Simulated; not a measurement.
# H2I2O2Ti: single points with varied inputs

Aim: run H2I2O2Ti under a spread of inputs, and see what each costs and gives.

Method: the settings change from run to run; program: unnamed code, Gaussian basis.

**1. The geometry**

The structure was relaxed beforehand with PBE0-D4 in a triple-zeta def2 set. I takes a core potential in def2 sets; no spin-orbit term is included.

7 atoms, charge 0, spin multiplicity 1.

Atoms are counted from 1 here; the program's logs count them from 0.

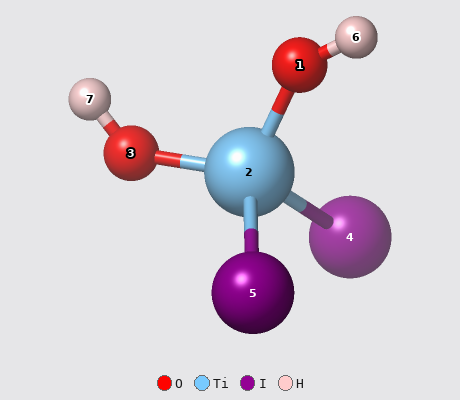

The structure; oxygen red, titanium blue, iodine purple, hydrogen pink; atoms are numbered from 1 in the order of the file.

**2. B2GP-PLYP/def2-mTZVP**

Set apart from the defaults: charge -1, multiplicity 2, a point charge of 2.00 e beside it.

in.yaml reads:

```yaml
crystal:
  periodic: [false, false, false]
  atoms:
    - {symbol: O, position_ang: [-0.899380, -0.074367, 1.190596]}
    - {symbol: Ti, position_ang: [0.038770, 0.122660, -0.278044]}
    - {symbol: O, position_ang: [1.486609, -0.882586, -0.214601]}
    - {symbol: I, position_ang: [-1.420354, -0.550626, -2.287104]}
    - {symbol: I, position_ang: [0.689725, 2.600176, -0.516527]}
    - {symbol: H, position_ang: [-1.697585, 0.209349, 1.637555]}
    - {symbol: H, position_ang: [1.863515, -1.492608, 0.422525]}
basis:
  gaussian: {orbitals: def2-mTZVP, point_charges: [{charge: 2.00, position_ang: [6.495, -0.331, -0.373]}]}
total_charge: -1
magnetization: {spin_polarized: true, initial_magnetization: 1}
hamiltonian: {xc: {name: B2GP-PLYP}}
```

Started as:

```bash
dft run in.yaml --threads 4 --pin off --events-out ev --progress --plain --max-ram 11315MiB
```

Output:

```text
Functional definition: B2GP-PLYP
  name "B2GP-PLYP"
  cite "Karton, Tarnopolsky, Lamère, Schatz & Martin, J. Phys. Chem. A 112, 12868 (2008) doi:10.1021/jp801805p"
  cite "Becke, Phys. Rev. A 38, 3098 (1988) doi:10.1103/PhysRevA.38.3098"
  cite "Lee, Yang & Parr, Phys. Rev. B 37, 785 (1988) doi:10.1103/PhysRevB.37.785"
  parameter a = 0.65
  parameter c = 0.36
  exchange = (1 - a)*b88_x + a*exact_x
  correlation = (1 - c)*lyp_c + c*(mp2_os + mp2_ss)
1501 factors; integrals over basis functions are off by at most 9.4e-4 eV
mean field evaluation 1: about -43398.3582 eV, gradient 4.7e1 eV
mean field evaluation 2: about -43398.4187 eV, gradient 4.7e1 eV
mean field evaluation 4: about -43402.6070 eV, gradient 4.7e1 eV
mean field evaluation 8: about -43410.9988 eV, gradient 7.1e-1 eV
mean field evaluation 16: about -43411.0272 eV, gradient 4.1e-2 eV
mean field evaluation 32: about -43411.0275 eV, gradient 2.6e-3 eV
mean field evaluation 64: about -43411.0275 eV, gradient 2.1e-5 eV
mean field evaluation 96: about -43411.0250 eV, gradient 3.7e-1 eV
mean field evaluation 128: about -43410.2045 eV, gradient 2.8e0 eV
mean field evaluation 160: about -43410.6259 eV, gradient 6.9e-1 eV
mean field -43411.02752588 eV, -1595.3258365246 hartree, gradient 9.1e-6 eV, S^2 0.753624; 8 other end points of the search recorded, 0 dependent functions left out
15 core orbitals not correlated: weight in the atoms' cores, before any rotation towards them, 1.000 or more for the frozen orbitals, at most 0.000 for the correlated occupied ones
reference -43411.02765414 eV, -1595.3258412382 hartree; 31, 30 occupied and 113, 114 virtual orbitals, 1501 factors
second order -32.29855979 eV of doubles, -0.00000000 eV of singles
Total energy: -43422.65513566 eV, -1595.7531433027 hartree
```

It took 33 s on 4 threads of Intel Xeon Platinum 8488C, shared host; peak memory 0.96 GiB.

⟨S²⟩ 0.754.

**3. PBE-QIDH/STO-3G**

in.yaml, as its differences from that of step 2:

```diff
@@ -11,5 +11,3 @@
 basis:
-  gaussian: {orbitals: def2-mTZVP, point_charges: [{charge: 2.00, position_ang: [6.495, -0.331, -0.373]}]}
-total_charge: -1
-magnetization: {spin_polarized: true, initial_magnetization: 1}
-hamiltonian: {xc: {name: B2GP-PLYP}}
+  gaussian: {orbitals: STO-3G}
+hamiltonian: {xc: {name: PBE-QIDH}}
```

Same command.

Output (excerpt; [...] marks lines left out):

```text
Functional definition: PBE-QIDH
  name "PBE-QIDH"
  cite "Brémond, Sancho-García, Pérez-Jiménez & Adamo, J. Chem. Phys. 141, 031101 (2014) doi:10.1063/1.4890314"
  cite "Perdew, Burke & Ernzerhof, Phys. Rev. Lett. 77, 3865 (1996) doi:10.1103/PhysRevLett.77.3865"
[...]
988 factors; integrals over basis functions are off by at most 1.2e-4 eV
[...]
mean field -399854.24915690 eV, -14694.3726255717 hartree, gradient 3.1e-6 eV, S^2 0.000000; 0 other end points of the search recorded, 0 dependent functions left out
43 core orbitals not correlated: weight in the atoms' cores, before any rotation towards them, 1.000 or more for the frozen orbitals, at most 0.000 for the correlated occupied ones
reference -399854.24916468 eV, -14694.3726258576 hartree; 30, 30 occupied and 11, 11 virtual orbitals, 988 factors
second order -7.35423970 eV of doubles, -0.00000000 eV of singles
Total energy: -399856.70057792 eV, -14694.4627136323 hartree
```

It took 1.9 s on 4 threads of Intel Xeon Platinum 8488C, shared host; peak memory 0.3 GiB.

**4. B97M-V/def2-mTZVP**

This run has coordinates scaled by 1.25, a point charge of 0.50 e beside it, the search for lower states set to off.

in.yaml reads:

```yaml
crystal:
  periodic: [false, false, false]
  atoms:
    - {symbol: O, position_ang: [-1.124225, -0.092959, 1.488244]}
    - {symbol: Ti, position_ang: [0.048462, 0.153325, -0.347555]}
    - {symbol: O, position_ang: [1.858262, -1.103233, -0.268251]}
    - {symbol: I, position_ang: [-1.775443, -0.688283, -2.858880]}
    - {symbol: I, position_ang: [0.862156, 3.250220, -0.645659]}
    - {symbol: H, position_ang: [-2.121981, 0.261687, 2.046943]}
    - {symbol: H, position_ang: [2.329394, -1.865759, 0.528156]}
basis:
  gaussian: {orbitals: def2-mTZVP, point_charges: [{charge: 0.50, position_ang: [6.756, -0.395, -0.772]}]}
hamiltonian: {xc: {name: B97M-V}}
scf: {lower_state_search: off}
output: {forces: true}
```

Same command.

Output (excerpt; [...] marks lines left out):

```text
Functional definition: B97M-V
  name "B97M-V"
  cite "Mardirossian & Head-Gordon, J. Chem. Phys. 142, 074111 (2015) doi:10.1063/1.4907719"
  cite "Becke, J. Chem. Phys. 107, 8554 (1997) doi:10.1063/1.475007"
  cite "Vydrov & Van Voorhis, J. Chem. Phys. 133, 244103 (2010) doi:10.1063/1.3521275"
  # Of w^i u^j: cxij and so on, Table III.
[...]
  gx(w, u) = cx00 + cx01*u + cx02*u^2 + (cx10 + cx11*u)*w
  gss(w, u) = css00 + css02*u^2 + css10*w + (css32*w^3 + css42*w^4)*u^2
  gos(w, u) = cos00 + cos01*u + cos03*u^3 + cos10*w + cos32*w^3*u^2
[...]
      + integral(e_c_pw_mod_opposite_spin*gos(b97_w_opposite, b97_u_opposite)) + vv10(b, c)
[...]
1360 factors; their error is unknown
[...]
mean field -43432.97876934 eV, -1596.1325298429 hartree, gradient 2.2e-6 eV, S^2 0.000000; 0 other end points of the search recorded, 0 dependent functions left out
[...]
reference -43432.97883674 eV, -1596.1325323199 hartree; 45, 45 occupied and 114, 114 virtual orbitals, 1360 factors
Total energy: -43432.97883674 eV, -1596.1325323199 hartree
Atom 0 at    -1.124225    -0.092959     1.488244 Å, force    -1.933466     1.823248    -0.903356 eV/Å
Atom 1 at     0.048462     0.153325    -0.347555 Å, force     0.066877    -1.553867     2.513461 eV/Å
Atom 2 at     1.858262    -1.103233    -0.268251 Å, force    -0.840674    -1.027413     3.010121 eV/Å
Atom 3 at    -1.775443    -0.688283    -2.858880 Å, force     1.328458     0.623480     1.764247 eV/Å
Atom 4 at     0.862156     3.250220    -0.645659 Å, force    -0.542421    -2.177135     0.170067 eV/Å
Atom 5 at    -2.121981     0.261687     2.046943 Å, force     4.673951    -1.422461    -3.056405 eV/Å
Atom 6 at     2.329394    -1.865759     0.528156 Å, force    -2.731387     3.718504    -3.483659 eV/Å
Dipole moment:    -0.297563    -0.219628     0.494036 e Å
Checks for a lower state left out: stability, starts, cluster_reference, orbital_swaps, neighbouring_geometries, increment
```

Wall time 4.2 s (4 threads of Intel Xeon Platinum 8488C, shared host); peak memory 0.27 GiB.

Largest force 5.781 eV/Å, dipole 2.96 D.

**5. PBE0/def2-TZVP**

Set apart from the defaults: multiplicity 3, restricted open-shell orbitals.

in.yaml reads:

```yaml
crystal:
  periodic: [false, false, false]
  atoms:
    - {symbol: O, position_ang: [-0.899380, -0.074367, 1.190596]}
    - {symbol: Ti, position_ang: [0.038770, 0.122660, -0.278044]}
    - {symbol: O, position_ang: [1.486609, -0.882586, -0.214601]}
    - {symbol: I, position_ang: [-1.420354, -0.550626, -2.287104]}
    - {symbol: I, position_ang: [0.689725, 2.600176, -0.516527]}
    - {symbol: H, position_ang: [-1.697585, 0.209349, 1.637555]}
    - {symbol: H, position_ang: [1.863515, -1.492608, 0.422525]}
basis:
  gaussian: {orbitals: def2-TZVP}
magnetization: {spin_polarized: false, initial_magnetization: 2}
hamiltonian: {xc: {name: PBE0}}
output: {forces: true}
```

Same command.

Output (excerpt; [...] marks lines left out):

```text
Functional definition: PBE0
  name "PBE0"
  cite "Adamo & Barone, J. Chem. Phys. 110, 6158 (1999) doi:10.1063/1.478522"
  cite "Perdew, Burke & Ernzerhof, Phys. Rev. Lett. 77, 3865 (1996) doi:10.1103/PhysRevLett.77.3865"
  parent pbe
[...]
1692 factors; their error is unknown
[...]
mean field -43440.35252070 eV, -1596.4035102074 hartree, gradient 4.9e-6 eV, S^2 2.000000; 7 other end points of the search recorded, 0 dependent functions left out
[...]
reference -43440.35255332 eV, -1596.4035114061 hartree; 46, 44 occupied and 173, 175 virtual orbitals, 1692 factors
Total energy: -43440.35255332 eV, -1596.4035114061 hartree
Atom 0 at    -0.899380    -0.074367     1.190596 Å, force    -1.066484     0.092398     1.107082 eV/Å
Atom 1 at     0.038770     0.122660    -0.278044 Å, force     0.491340    -0.852782     0.931716 eV/Å
Atom 2 at     1.486609    -0.882586    -0.214601 Å, force     1.254653    -0.715575    -0.221318 eV/Å
Atom 3 at    -1.420354    -0.550626    -2.287104 Å, force    -0.775525     0.009699    -1.282830 eV/Å
Atom 4 at     0.689725     2.600176    -0.516527 Å, force     0.158653     1.404543    -0.498891 eV/Å
Atom 5 at    -1.697585     0.209349     1.637555 Å, force    -0.020369    -0.011394     0.044322 eV/Å
Atom 6 at     1.863515    -1.492608     0.422525 Å, force    -0.042268     0.073111    -0.080080 eV/Å
Dipole moment:    -0.163054    -0.036759     0.260044 e Å
```

It took 30 s on 4 threads of Intel Xeon Platinum 8488C, shared host; peak memory 1.3 GiB.

Largest force 1.540 eV/Å, dipole 1.48 D.

**6. r2SCAN0/def2-mTZVPP**

This run has D3(BJ) with three-body dispersion.

in.yaml, as its differences from that of step 5:

```diff
@@ -11,5 +11,4 @@
 basis:
-  gaussian: {orbitals: def2-TZVP}
-magnetization: {spin_polarized: false, initial_magnetization: 2}
-hamiltonian: {xc: {name: PBE0}}
+  gaussian: {orbitals: def2-mTZVPP}
+hamiltonian: {xc: {name: r2SCAN0}, dispersion: d3bjatm}
 output: {forces: true}
```

The command is unchanged.

Output (excerpt; [...] marks lines left out):

```text
Functional definition: r2SCAN0
  name "r2SCAN0"
  cite "Bursch, Neugebauer, Ehlert & Grimme, J. Chem. Phys. 156, 134105 (2022) doi:10.1063/5.0086040"
  cite "Furness, Kaplan, Ning, Perdew & Sun, J. Phys. Chem. Lett. 11, 8208 (2020) doi:10.1021/acs.jpclett.0c02405"
  cite "Furness, Kaplan, Ning, Perdew & Sun, J. Phys. Chem. Lett. 11, 9248 (2020) doi:10.1021/acs.jpclett.0c03077"
  parent r2scan
[...]
1535 factors; integrals over basis functions are off by at most 1.0e-3 eV
[...]
mean field -43447.87492379 eV, -1596.6799534219 hartree, gradient 2.5e-5 eV, S^2 0.000000; 0 other end points of the search recorded, 0 dependent functions left out
[...]
reference -43447.87493225 eV, -1596.6799537327 hartree; 45, 45 occupied and 118, 118 virtual orbitals, 1535 factors
Total energy: -43447.96437448 eV, -1596.6832406741 hartree
Atom 0 at    -0.899380    -0.074367     1.190596 Å, force    -0.116339    -0.041124     0.212126 eV/Å
Atom 1 at     0.038770     0.122660    -0.278044 Å, force    -0.036802     0.014782     0.017433 eV/Å
Atom 2 at     1.486609    -0.882586    -0.214601 Å, force     0.157664    -0.151921     0.082714 eV/Å
Atom 3 at    -1.420354    -0.550626    -2.287104 Å, force    -0.063435    -0.039819    -0.086494 eV/Å
Atom 4 at     0.689725     2.600176    -0.516527 Å, force     0.035906     0.108528    -0.003055 eV/Å
Atom 5 at    -1.697585     0.209349     1.637555 Å, force     0.130455    -0.009459    -0.138748 eV/Å
Atom 6 at     1.863515    -1.492608     0.422525 Å, force    -0.107448     0.119013    -0.083975 eV/Å
Dipole moment:    -0.059083    -0.291850     0.590199 e Å
```

Run time: 5.5 s. Hardware: 4 threads of Intel Xeon Platinum 8488C, shared host; peak memory 0.55 GiB.

Largest force 0.245 eV/Å, dipole 3.18 D.

(Part 1 of 2 ends here.)
